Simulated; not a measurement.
# B4Pd: a trial structure relaxed

Where does this trial cell of B4Pd go when cell and atoms are let free?

Program: an electronic-structure code. Level of theory: DFT PBE, scalar-relativistic, plane waves, PAW. These are calculated values, not measurements.

**1. Starting point**

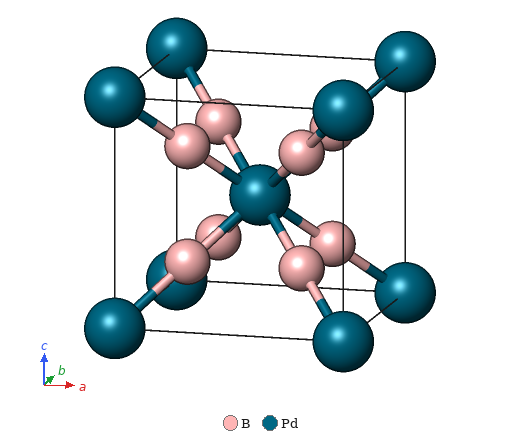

Start, viewed slightly off an axis; boron pink, palladium blue. Atoms on the faces are drawn again on the opposite ones. The cell drawn here is the conventional one.

Coordinates:

```cif
data_structure
_symmetry_space_group_name_H-M 'Im-3m'
_symmetry_Int_Tables_number 229
_cell_length_a 4.4717
_cell_length_b 4.4717
_cell_length_c 4.4717
_cell_angle_alpha 90.000
_cell_angle_beta 90.000
_cell_angle_gamma 90.000
_cell_volume 89.42
loop_
_atom_site_label
_atom_site_type_symbol
_atom_site_symmetry_multiplicity
_atom_site_Wyckoff_symbol
_atom_site_fract_x
_atom_site_fract_y
_atom_site_fract_z
_atom_site_occupancy
B1 B 8 c 0.25000 0.25000 0.75000 1
Pd1 Pd 2 a 0.00000 0.00000 0.00000 1
```

A structure generator made this guess: species swapped into a database cell of MnGa4 (Im-3m, No. 229), with Pd on the Mn sites and B on the Ga sites. Its size is a rough estimate.

**2. Probe: one point on a coarse mesh**

input.yaml

```yaml
crystal:
  lattice:
    - [-2.23587118, 2.23587118, 2.23587118]
    - [2.23587118, -2.23587118, 2.23587118]
    - [2.23587118, 2.23587118, -2.23587118]
  atoms:
    - { symbol: B, position: [0.0, 0.0, 0.5] }
    - { symbol: B, position: [0.0, 0.5, 0.0] }
    - { symbol: B, position: [0.5, 0.0, 0.0] }
    - { symbol: B, position: [0.5, 0.5, 0.5] }
    - { symbol: Pd, position: [0.0, 0.0, 0.0] }
basis:
  ecutwfc: 420
kpoints:
  mp_grid: { grid: [6, 6, 6] }
hamiltonian:
  xc: pbe
scf:
  occupations: { method: gaussian, width: 0.1 }
  lower_state_search: "off"
output:
  forces: true
  stress: true
  eigenvalues: true
```

Run with:

```sh
$ dft run input.yaml --threads 1 --pin off --max-ram 2560MiB --backend cpu --events-out ev --progress --plain --runs-dir out
```

Standard output, shortened:

```text
Warning: RAYON_NUM_THREADS=1 ignored (pool sized by the plan → 1); use --threads N
[...]
Pseudopotentials: kind: paw
Pseudopotential: B, paw, valence charge 3, recommended cutoff 420 eV (normal), B.paw
Pseudopotential: Pd, paw, valence charge 18, recommended cutoff 420 eV (normal), Pd.paw
Functional definition: PBE
[...]
Crystal: 5 atoms, lattice volume = 44.710 Å³
Basis set: ecut = 420 eV, 887 PW (Γ), exchange–correlation on 54×54×54 points (8 copies of the dense FFT grid, shifted against one another)
Bands: 20, of which v1, the nominal top of the filled ones, is band 15 counted from 1 (14 counted from 0)
Symmetry: 48 space group operations
Space group: Im-3m (ITA 229), of the structure as read, at distance tolerance 3.5e-5 Å
k-points: 16 of 216
[...]
SCF iter   1: F=—  HF=-7587.685550 eV  |F-HF|=—  |Δ(HF+E_count)|=         —  Δρ=1.89e-2  dr2=1.87e-1  ethr=1.77e-3  ⟨swp⟩=5.8  Hψ=1523  notcnv=0
[...]
SCF iter   7: F=-7587.645789 eV  HF=-7587.645789 eV  |F-HF|=8.19e-11  |Δ(HF+E_count)|=  2.15e-10  Δρ=1.14e-6  dr2=6.27e-10  ethr=1.05e-10  ⟨swp⟩=1.9  Hψ=1082  notcnv=0
[...]
SCF converged after 7 iterations
Free energy (F): -7587.645789 eV
[...]
E sigma→0 (E₀):  -7587.637218 eV
Entropy (-TS):   -0.017142 eV (-3.428 meV/atom)
Fermi energy:    13.935385 eV
[...]
--- Forces (eV/Å), atoms counted from 1 ---
  atom   1  B     -0.00000000     0.00000000     0.00000000
  atom   2  B     -0.00000000    -0.00000000     0.00000000
  atom   3  B     -0.00000000    -0.00000000     0.00000000
  atom   4  B     -0.00000000     0.00000000     0.00000000
  atom   5  Pd    -0.00000000     0.00000000     0.00000000
[...]
--- Stress (GPa, compression-positive) ---
       45.816695       0.000000       0.000000
       -0.000000      45.816695       0.000000
       -0.000000      -0.000000      45.816695
  P = ⅓ Tr σ = 45.8167 GPa (458.167 kbar)
--- Band table (eV; the first three rows and the last of 16) ---
  k-point 0: bands = ["-74.5091", "-40.3200", "-40.3200", "-40.3200", "-0.1073", "4.6455", "4.6455", "4.6455", "7.1747", "7.1747", "10.5880", "10.5880", "10.5880", "11.0412", "11.0412", "11.0412", "17.3108", "17.3108", "17.3108", "20.4225"]
[...]
```

Run time: 0.7 s. Hardware: 1 thread of Intel Xeon 6975P-C (Granite Rapids), shared host; peak memory 0.35 GiB.

Read-out: pressure 45.8 GPa, largest force 0.00 eV/Å, gap on this mesh none (metal). A cheap, loose relaxation comes first.

**3. A loose first relaxation**

input.yaml: that of step 2 with these lines changed.

```diff
@@ -24 +24,6 @@
   eigenvalues: true
+relax:
+  adjacent_minimum: "off"
+  f_tol: 0.04
+  max_steps: 70
+  cell: { stress_tol: 0.4 }
```

Run with:

```sh
$ dft run input.yaml --threads 1 --pin off --max-ram 2560MiB --backend cpu --events-out ev --progress --plain --runs-dir out
```

Standard output:

```text
Warning: RAYON_NUM_THREADS=1 ignored (pool sized by the plan → 1); use --threads N
Engine: dft, x86_64-unknown-linux-gnu
Pseudopotentials: kind: paw
Pseudopotential: B, paw, valence charge 3, recommended cutoff 420 eV (normal), B.paw
Pseudopotential: Pd, paw, valence charge 18, recommended cutoff 420 eV (normal), Pd.paw
Functional definition: PBE
  parameter kappa = 0.804
  parameter beta = 0.06672455060314922
  exchange = pbe_x(kappa = kappa, mu = beta*pi^2/3)
  correlation = pbe_c(beta = beta)
Crystal: 5 atoms, lattice volume = 44.710 Å³
Basis set: ecut = 420 eV, 887 PW (Γ), exchange–correlation on 54×54×54 points (8 copies of the dense FFT grid, shifted against one another)
Bands: 20, of which v1, the nominal top of the filled ones, is band 15 counted from 1 (14 counted from 0)
Symmetry: 48 space group operations
Space group: Im-3m (ITA 229), of the structure as read, at distance tolerance 3.5e-5 Å
k-points: 16 of 216
Non-local potential: B, projectors of the file, l = 0: 2, l = 1: 2, l = 2: 1
Non-local potential: Pd, projectors of the file, l = 0: 2, l = 1: 2, l = 2: 2, l = 3: 1
PAW form: soft (Blöchl's): semilocal exchange-correlation on the pseudo side does not see the compensation charge
PAW one-centre angular grid: B, 110 points (default); XC on 64 Gauss nodes
PAW one-centre angular grid: Pd, 590 points (default); XC on 64 Gauss nodes
Initial density: superposition of atomic densities (neutral atoms: chi_scale 0, normalization atom), corrected by the library's trained network
Initial wavefunctions: pseudopotential atomic-orbital guess
Functional: x = pbe(κ = 0.804, μ = 0.2195149727645171), c = pbe(β = 0.06672455060314922)
SCF iter   1: F=—  HF=-7587.685550 eV  |F-HF|=—  |Δ(HF+E_count)|=         —  Δρ=1.89e-2  dr2=1.87e-1  ethr=1.77e-3  ⟨swp⟩=5.8  Hψ=1523  notcnv=0
preconditioner: auto → Kerker (q_TF=auto, 2.553 Å⁻¹)  [metal: Δε(μ)=0.029 eV  Ē_g=10.249 eV  σ=0.100 eV  W_gap=0.16  n_scr=12 (ndim 8)  ℏωp=26.0 eV  f_vac=0.000  D(μ)=3.91/eV (n_scr^D=54)]
SCF iter   2: F=—  HF=-7587.646596 eV  |F-HF|=—  |Δ(HF+E_count)|=   3.90e-2  Δρ=6.18e-3  dr2=5.38e-3  ethr=6.22e-4  ⟨swp⟩=2.8  Hψ=679  notcnv=0  defer=6
SCF iter   3: F=—  HF=-7587.646029 eV  |F-HF|=—  |Δ(HF+E_count)|=   5.68e-4  Δρ=3.21e-3  dr2=1.64e-3  ethr=1.79e-5  ⟨swp⟩=2.1  Hψ=505  notcnv=0  defer=6
SCF iter   4: F=—  HF=-7587.645818 eV  |F-HF|=—  |Δ(HF+E_count)|=   2.11e-4  Δρ=1.03e-3  dr2=1.65e-4  ethr=5.48e-6  ⟨swp⟩=2.0  Hψ=543  notcnv=0  defer=6
SCF iter   5: F=—  HF=-7587.645790 eV  |F-HF|=—  |Δ(HF+E_count)|=   2.72e-5  Δρ=1.59e-4  dr2=4.33e-6  ethr=5.50e-7  ⟨swp⟩=2.0  Hψ=555  notcnv=0  defer=6
SCF iter   6: F=—  HF=-7587.645789 eV  |F-HF|=—  |Δ(HF+E_count)|=   1.78e-6  Δρ=1.32e-5  dr2=3.15e-8  ethr=3.33e-10  ⟨swp⟩=4.9  Hψ=1493  notcnv=0
SCF iter   7: F=-7587.645789 eV  HF=-7587.645789 eV  |F-HF|=8.19e-11  |Δ(HF+E_count)|=  2.15e-10  Δρ=1.14e-6  dr2=6.27e-10  ethr=1.05e-10  ⟨swp⟩=1.9  Hψ=1082  notcnv=0
SCF 1 converged in 7 iterations: F = -7587.645789 eV  dr2 = 6.27e-10
relax step   1: F+E_penalty+E_count = -7587.64578870 eV  Δ(F+E_penalty+E_count) = +0.000e0 eV  max|allowed force component| = 8.447e-31 eV/Å  Δτ_max = 0.0000 Å  P = +45.817 GPa  Ω = 44.710 Å³  (7 SCF iters, dr2 threshold 1.00e-7 eV, accepted)
Crystal: 5 atoms, lattice volume = 50.036 Å³
Basis set: ecut = 420 eV, 959 PW (Γ), exchange–correlation on 54×54×54 points (8 copies of the dense FFT grid, shifted against one another)
Initial density: handed on by an earlier stage of this run
Initial wavefunctions: those handed on with the density
iter 1 solved again at ethr=1.93e-3 eV; its pass at ethr=3.10e-3 eV (dr2=5.80e-1 eV) is discarded
SCF iter   1: F=—  HF=-7588.688399 eV  |F-HF|=—  |Δ(HF+E_count)|=         —  Δρ=2.80e-2  dr2=5.95e-1  ethr=1.93e-3  ⟨swp⟩=1.0  Hψ=1890  notcnv=0
preconditioner: auto → none  [insulator: Δε(μ)=0.111 eV  Ē_g=9.428 eV  σ=0.100 eV  W_gap=0.53  n_scr=12 (ndim 8)  ℏωp=24.6 eV  f_vac=0.000  D(μ)=3.71/eV (n_scr^D=42)  ε∞_Penn≈7.8]
SCF iter   2: F=—  HF=-7588.564050 eV  |F-HF|=—  |Δ(HF+E_count)|=   1.24e-1  Δρ=8.66e-3  dr2=2.44e-2  ethr=1.93e-3  ⟨swp⟩=2.0  Hψ=522  notcnv=0
SCF iter   3: F=—  HF=-7588.555063 eV  |F-HF|=—  |Δ(HF+E_count)|=   8.99e-3  Δρ=2.65e-3  dr2=3.67e-3  ethr=8.13e-5  ⟨swp⟩=2.1  Hψ=684  notcnv=0
SCF iter   4: F=—  HF=-7588.554273 eV  |F-HF|=—  |Δ(HF+E_count)|=   7.90e-4  Δρ=3.24e-4  dr2=3.21e-5  ethr=1.22e-5  ⟨swp⟩=2.6  Hψ=488  notcnv=0
SCF iter   5: F=—  HF=-7588.554280 eV  |F-HF|=—  |Δ(HF+E_count)|=   7.40e-6  Δρ=5.98e-5  dr2=2.29e-6  ethr=1.07e-7  ⟨swp⟩=2.4  Hψ=517  notcnv=0
SCF iter   6: F=-7588.554280 eV  HF=-7588.554280 eV  |F-HF|=8.04e-9  |Δ(HF+E_count)|=   3.56e-7  Δρ=6.10e-6  dr2=1.56e-8  ethr=1.67e-9  ⟨swp⟩=6.2  Hψ=1404  notcnv=0
SCF 2 converged in 6 iterations: F = -7588.554280 eV  dr2 = 1.56e-8
relax step   2: F+E_penalty+E_count = -7588.55427956 eV  Δ(F+E_penalty+E_count) = -9.085e-1 eV  max|allowed force component| = 5.325e-30 eV/Å  Δτ_max = 0.0000 Å  P = +12.280 GPa  Ω = 50.036 Å³  energy of the carried Pulay correction = -8.828e-3 eV  (6 SCF iters, dr2 threshold 5.00e-7 eV, accepted)
Crystal: 5 atoms, lattice volume = 52.315 Å³
Basis set: ecut = 420 eV, 1055 PW (Γ), exchange–correlation on 54×54×54 points (8 copies of the dense FFT grid, shifted against one another)
iter 1 solved again at ethr=3.33e-4 eV; its pass at ethr=3.10e-3 eV (dr2=9.99e-2 eV) is discarded
SCF iter   1: F=—  HF=-7588.674532 eV  |F-HF|=—  |Δ(HF+E_count)|=         —  Δρ=1.12e-2  dr2=1.01e-1  ethr=3.33e-4  ⟨swp⟩=1.0  Hψ=1982  notcnv=0
preconditioner: auto → Kerker (q_TF=auto, 2.487 Å⁻¹)  [metal: Δε(μ)=0.080 eV  Ē_g=8.940 eV  σ=0.100 eV  W_gap=0.41  n_scr=12 (ndim 8)  ℏωp=24.1 eV  f_vac=0.000  D(μ)=4.04/eV (n_scr^D=42)]
SCF iter   2: F=—  HF=-7588.654901 eV  |F-HF|=—  |Δ(HF+E_count)|=   1.96e-2  Δρ=4.66e-3  dr2=5.45e-3  ethr=3.33e-4  ⟨swp⟩=2.1  Hψ=521  notcnv=0
SCF iter   3: F=—  HF=-7588.653712 eV  |F-HF|=—  |Δ(HF+E_count)|=   1.19e-3  Δρ=2.15e-3  dr2=1.80e-3  ethr=1.82e-5  ⟨swp⟩=2.6  Hψ=583  notcnv=0
SCF iter   4: F=—  HF=-7588.653308 eV  |F-HF|=—  |Δ(HF+E_count)|=   4.04e-4  Δρ=9.78e-4  dr2=3.27e-4  ethr=5.99e-6  ⟨swp⟩=1.0  Hψ=319  notcnv=0
SCF iter   5: F=—  HF=-7588.653222 eV  |F-HF|=—  |Δ(HF+E_count)|=   8.67e-5  Δρ=1.98e-4  dr2=1.57e-5  ethr=1.09e-6  ⟨swp⟩=2.1  Hψ=563  notcnv=0
SCF iter   6: F=-7588.653219 eV  HF=-7588.653219 eV  |F-HF|=7.04e-8  |Δ(HF+E_count)|=   2.83e-6  Δρ=3.27e-5  dr2=3.57e-7  ethr=1.67e-9  ⟨swp⟩=3.8  Hψ=1541  notcnv=0
SCF 3 converged in 6 iterations: F = -7588.653219 eV  dr2 = 3.57e-7
relax step   3: F+E_penalty+E_count = -7588.65321881 eV  Δ(F+E_penalty+E_count) = -9.894e-2 eV  max|allowed force component| = 4.947e-30 eV/Å  Δτ_max = 0.0000 Å  P = +2.484 GPa  Ω = 52.315 Å³  energy of the carried Pulay correction = -1.231e-2 eV  (6 SCF iters, dr2 threshold 5.00e-7 eV, accepted)
Crystal: 5 atoms, lattice volume = 52.999 Å³
iter 1 solved again at ethr=2.84e-5 eV; its pass at ethr=3.10e-3 eV (dr2=8.52e-3 eV) is discarded
SCF iter   1: F=—  HF=-7588.659131 eV  |F-HF|=—  |Δ(HF+E_count)|=         —  Δρ=3.28e-3  dr2=8.75e-3  ethr=2.84e-5  ⟨swp⟩=1.0  Hψ=1755  notcnv=0
preconditioner: auto → Kerker (q_TF=auto, 2.481 Å⁻¹)  [metal: Δε(μ)=0.055 eV  Ē_g=8.780 eV  σ=0.100 eV  W_gap=0.30  n_scr=12 (ndim 8)  ℏωp=23.9 eV  f_vac=0.000  D(μ)=4.21/eV (n_scr^D=54)]
SCF iter   2: F=—  HF=-7588.657459 eV  |F-HF|=—  |Δ(HF+E_count)|=   1.67e-3  Δρ=1.37e-3  dr2=4.77e-4  ethr=2.84e-5  ⟨swp⟩=2.5  Hψ=477  notcnv=0
SCF iter   3: F=—  HF=-7588.657364 eV  |F-HF|=—  |Δ(HF+E_count)|=   9.54e-5  Δρ=6.22e-4  dr2=1.49e-4  ethr=1.59e-6  ⟨swp⟩=2.9  Hψ=563  notcnv=0
SCF iter   4: F=—  HF=-7588.657329 eV  |F-HF|=—  |Δ(HF+E_count)|=   3.54e-5  Δρ=2.40e-4  dr2=2.00e-5  ethr=4.96e-7  ⟨swp⟩=2.0  Hψ=533  notcnv=0
SCF iter   5: F=—  HF=-7588.657323 eV  |F-HF|=—  |Δ(HF+E_count)|=   5.46e-6  Δρ=4.32e-5  dr2=8.27e-7  ethr=6.68e-8  ⟨swp⟩=2.0  Hψ=561  notcnv=0
SCF iter   6: F=-7588.657323 eV  HF=-7588.657323 eV  |F-HF|=1.93e-10  |Δ(HF+E_count)|=   9.00e-8  Δρ=5.40e-6  dr2=1.08e-8  ethr=1.67e-9  ⟨swp⟩=4.9  Hψ=1322  notcnv=0
SCF 4 converged in 6 iterations: F = -7588.657323 eV  dr2 = 1.08e-8
relax step   4: F+E_penalty+E_count = -7588.65732308 eV  Δ(F+E_penalty+E_count) = -4.104e-3 eV  max|allowed force component| = 3.146e-30 eV/Å  Δτ_max = 0.0000 Å  P = -0.053 GPa  Ω = 52.999 Å³  energy of the carried Pulay correction = -1.332e-2 eV  (6 SCF iters, dr2 threshold 5.00e-7 eV, accepted)
Basis set: ecut = 420 eV, 1055 PW (Γ), exchange–correlation on 60×60×60 points (8 copies of the dense FFT grid, shifted against one another)
Initial wavefunctions: pseudopotential atomic-orbital guess (no wavefunctions were taken with the density)
iter 1 solved again at ethr=6.40e-8 eV; its pass at ethr=3.10e-3 eV (dr2=1.92e-5 eV) is discarded
SCF iter   1: F=—  HF=-7588.679251 eV  |F-HF|=—  |Δ(HF+E_count)|=         —  Δρ=6.03e-4  dr2=1.68e-5  ethr=6.40e-8  ⟨swp⟩=3.1  Hψ=2256  notcnv=0
preconditioner: auto → Kerker (q_TF=auto, 2.481 Å⁻¹)  [metal: Δε(μ)=0.039 eV  Ē_g=8.755 eV  σ=0.100 eV  W_gap=0.22  n_scr=12 (ndim 8)  ℏωp=23.9 eV  f_vac=0.000  D(μ)=4.26/eV (n_scr^D=54)]
SCF iter   2: F=—  HF=-7588.679449 eV  |F-HF|=—  |Δ(HF+E_count)|=   1.99e-4  Δρ=3.22e-4  dr2=4.92e-6  ethr=5.61e-8  ⟨swp⟩=2.7  Hψ=500  notcnv=0
SCF iter   3: F=—  HF=-7588.679518 eV  |F-HF|=—  |Δ(HF+E_count)|=   6.86e-5  Δρ=2.13e-5  dr2=1.90e-7  ethr=1.64e-8  ⟨swp⟩=2.0  Hψ=499  notcnv=0
SCF iter   4: F=—  HF=-7588.679517 eV  |F-HF|=—  |Δ(HF+E_count)|=   1.15e-6  Δρ=9.65e-6  dr2=3.23e-8  ethr=6.35e-10  ⟨swp⟩=2.2  Hψ=489  notcnv=0
SCF iter   5: F=—  HF=-7588.679517 eV  |F-HF|=—  |Δ(HF+E_count)|=   1.52e-9  Δρ=4.53e-6  dr2=7.45e-9  ethr=1.08e-10  ⟨swp⟩=1.0  Hψ=320  notcnv=0
SCF iter   6: F=-7588.679517 eV  HF=-7588.679517 eV  |F-HF|=8.55e-11  |Δ(HF+E_count)|=  2.06e-10  Δρ=8.78e-7  dr2=2.81e-10  ethr=1.07e-11  ⟨swp⟩=4.0  Hψ=1021  notcnv=0
SCF 5 converged in 6 iterations: F = -7588.679517 eV  dr2 = 2.81e-10
relax step   5: F+E_penalty+E_count = -7588.67951666 eV  Δ(F+E_penalty+E_count) = -2.219e-2 eV  max|allowed force component| = 6.071e-30 eV/Å  Δτ_max = 0.0000 Å  P = +0.365 GPa  Ω = 52.999 Å³  stress off target by 3.65e-1 GPa  SCF on the basis re-selected at this cell (its energy is not comparable with the rows above)  (6 SCF iters)
basis re-selected at this cell: Δ(F+E_penalty+E_count) = -2.219e-2 eV, ΔP = +0.417 GPa vs the last step (what re-selecting the basis moved, of the pressure what is left beyond the Pulay correction that the steps carried, after the strain that the cell walked since its last selection, with what the two solves' SCF thresholds leave and, on support functions, any second-order correction that the steps lacked; it is no measure of the basis error at this ecutwfc). The dense FFT grid was sized anew with the basis: this SCF ran on 30×30×30 points, the steps before it on 27×27×27, so part of this shift can come from that change (see relax.cell in the input reference). This SCF's stress stands 3.65e-1 GPa from its target on what of the cell is left free (relax.cell.stress_tol is 4.00e-1 GPa) and its largest allowed force component is 6.07e-30 eV/Å (relax.f_tol is 4.00e-2 eV/Å): within both
SCF converged after 6 iterations
Free energy (F): -7588.679517 eV
Harris-Foulkes:  -7588.679517 eV  (|F-HF|=8.55e-11)
Internal energy: -7588.658203 eV  (E = F + TS)
E sigma→0 (E₀):  -7588.668860 eV
Entropy (-TS):   -0.021314 eV (-4.263 meV/atom)
Fermi energy:    11.112410 eV
--- Per-component energies (eV) ---
  E_band       = -295.316961
  E_kinetic    = 684.711322
  E_local      = -3077.736774  (includes V_loc(G=0)·N_el)
  E_nonlocal   = 259.572587
  E_hartree    = 1265.126541
  E_xc         = -291.127379
  E_vxc        = -356.623955  (∫ρ·V_xc dr)
  E_paw        = -4061.077278  (= ΣΔE_a)
  E_vpaw       = -335.494353  (= ΣTr[D̂ρ^β])
  E_aug_tail   = 0.000182  (compensation charges beyond the density's cutoff)
  E_ewald      = -2368.127403
  E_smearing   = -0.021314  (= −TS)
  E_closure    = 0.000000  (closes the sum)
  Σ components = -7588.679517   (vs F -7588.679517, Δ=0.00e0)
--- Forces (eV/Å), atoms counted from 1 ---
  atom   1  B      0.00000000    -0.00000000     0.00000000
  atom   2  B      0.00000000    -0.00000000     0.00000000
  atom   3  B      0.00000000    -0.00000000    -0.00000000
  atom   4  B      0.00000000    -0.00000000     0.00000000
  atom   5  Pd     0.00000000    -0.00000000     0.00000000
  max |Σ_I F_I| component: 9.09e-30 eV/Å
--- Stress (GPa, compression-positive) ---
        0.364654       0.000000      -0.000000
       -0.000000       0.364654      -0.000000
       -0.000000       0.000000       0.364654
  P = ⅓ Tr σ = 0.3647 GPa (3.647 kbar)
--- Band table (eV; the first three rows and the last of 16) ---
  k-point 0: bands = ["-76.5638", "-42.3035", "-42.3035", "-42.3035", "-1.5456", "2.9463", "2.9463", "2.9463", "5.3452", "5.3452", "8.0924", "8.0924", "8.0924", "8.8895", "8.8895", "8.8895", "13.1753", "13.1753", "13.1753", "16.8969"]
  k-point 1: bands = ["-76.5639", "-42.3034", "-42.3032", "-42.3031", "-1.2168", "2.7641", "2.8017", "3.0675", "5.0908", "5.2129", "6.7759", "7.5338", "8.0701", "9.2266", "9.3517", "9.3627", "13.2923", "13.6671", "13.7510", "16.0000"]
  k-point 2: bands = ["-76.5639", "-42.3033", "-42.3027", "-42.3024", "-0.2873", "2.3836", "2.4500", "3.3810", "4.5906", "4.8180", "5.0187", "6.5296", "7.8183", "10.2288", "10.2839", "10.2852", "13.6734", "13.7412", "14.4577", "15.0057"]
  k-point 15: bands = ["-76.5640", "-42.3016", "-42.3016", "-42.3016", "3.0579", "3.0579", "3.3618", "3.3618", "3.3618", "3.7868", "3.7868", "3.7868", "3.8165", "9.3874", "9.3874", "13.8471", "14.1851", "14.1851", "14.1851", "19.3471"]
--- Relaxed structure (4 steps of the walk, 4 accepted, 1 SCFs on fresh bases) ---
  F+E_penalty+E_count = -7588.67951666 eV   max|allowed force component| = 6.071e-30 eV/Å   (the final SCF, on the basis selected at the relaxed cell)
  cell:  # Å, volume = 52.9986 Å³
    - [-2.366290277014288, 2.366290277014288, 2.366290277014288]
    - [2.366290277014288, -2.366290277014288, 2.366290277014288]
    - [2.366290277014288, 2.366290277014288, -2.366290277014288]
  atoms:
    - { symbol: B, position: [0.0, 0.0, 0.5] }
    - { symbol: B, position: [0.0, 0.5, 0.0] }
    - { symbol: B, position: [0.5, 0.0, 0.0] }
    - { symbol: B, position: [0.5, 0.5, 0.5] }
    - { symbol: Pd, position: [2.6469423989534546e-36, -1.5747064102252896e-35, -1.301039484231854e-35] }
```

Wall time 3 s (1 thread of Intel Xeon 6975P-C (Granite Rapids), shared host); peak memory 0.38 GiB.

Step by step:

```
step  E - E(step 1) (eV/cell)  largest force component (eV/Å)  pressure (GPa)  volume (Å³)
   1                   0.0000                          0.0000           45.82        44.71
   2                  -0.9085                          0.0000           12.28        50.04
   3                  -1.0074                          0.0000            2.48        52.32
   4                  -1.0115                          0.0000           -0.05        53.00
   5                  -1.0337                          0.0000            0.36        53.00
```

Step 1 is the start. Step 5 repeats the geometry before it on a plane-wave basis chosen anew for that cell, so its energy need not be comparable with the rows above.

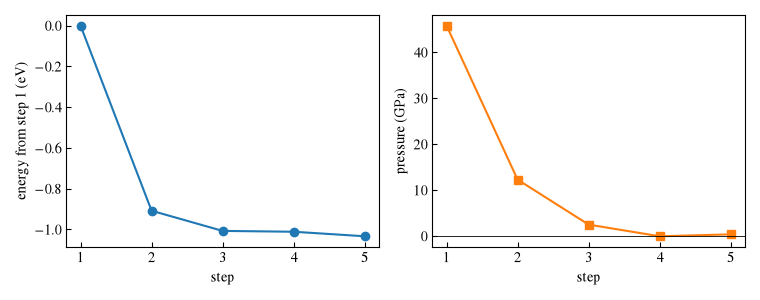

Energy and pressure along the relaxation.

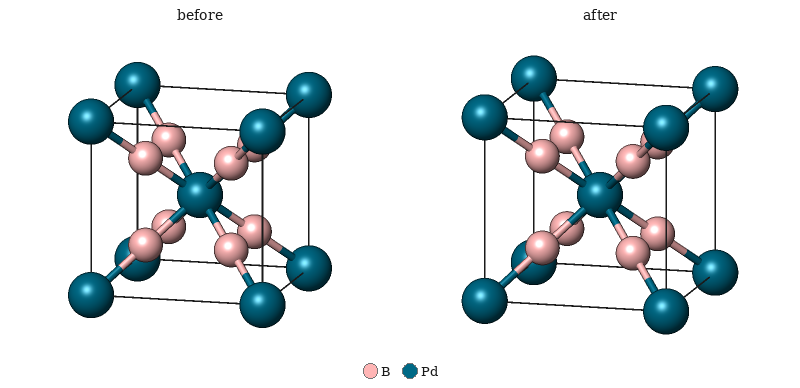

The structure before (left) and after (right) the relaxation, drawn at the same scale.

Lengths and angles in the start's conventional setting:

|  | before | after | change |
| --- | --- | --- | --- |
| a (Å) | 4.472 | 4.733 | +5.8 % |
| b (Å) | 4.472 | 4.733 | +5.8 % |
| c (Å) | 4.472 | 4.733 | +5.8 % |
| volume (Å³/atom) | 8.94 | 10.60 | +18.5 % |
| shortest distance (Å) | 1.936 | 2.049 | +5.8 % |
| space group (0.01 Å) | Im-3m | Im-3m | same |

Forces and stress were held to the start's 48 operations: a distortion of lower symmetry was not tested.

(Part 1 of 2 ends here.)
